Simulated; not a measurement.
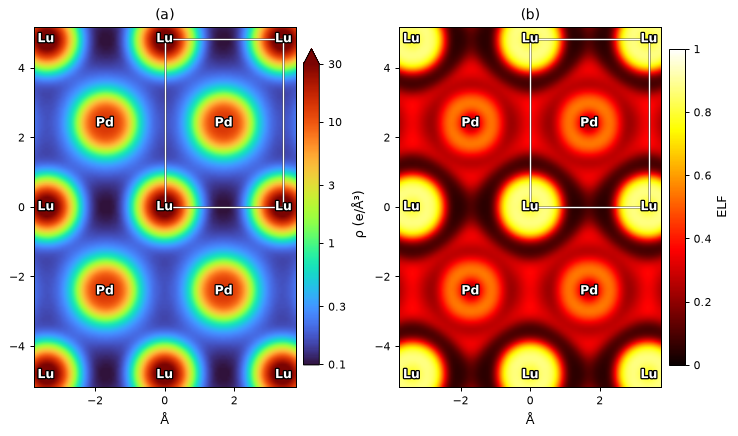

*LuPd. (a) valence charge density (pseudo); (b) electron localisation function on the (101̄) plane of the conventional cell.*

Space group Pm-3m; computed without spin polarisation.

These are results of DFT r2SCAN, scalar-relativistic, plane waves, PAW, not measurements.

In a PAW calculation such maps are meaningful between the atoms, not at the nuclei.

Question: Describe what can be read from this map.

Answer:
- The section cuts through Lu and Pd sites.
- Lu–Pd (2.96 Å): ρ is about 0.21 e/Å³ halfway; the ELF is about 0.20 at the midpoint (no localised pair shows between them).
- Between the atoms the lowest density in this plane is 0.1 e/Å³.
- The features right at Lu and Pd lie inside the PAW spheres, where the map follows smoothed inner orbitals and isn't to be read closely.

Question: Does the calculation make it a metal, or give it a gap?

Answer: It is gapless in this calculation (a metal or semimetal).

Run time: the r2SCAN cell relaxation behind this (2 atoms in its input) took 39 s on 2 threads of Arm Neoverse V2, with a peak memory of 0.5 GiB. The host was shared with other jobs. The program was a development build.
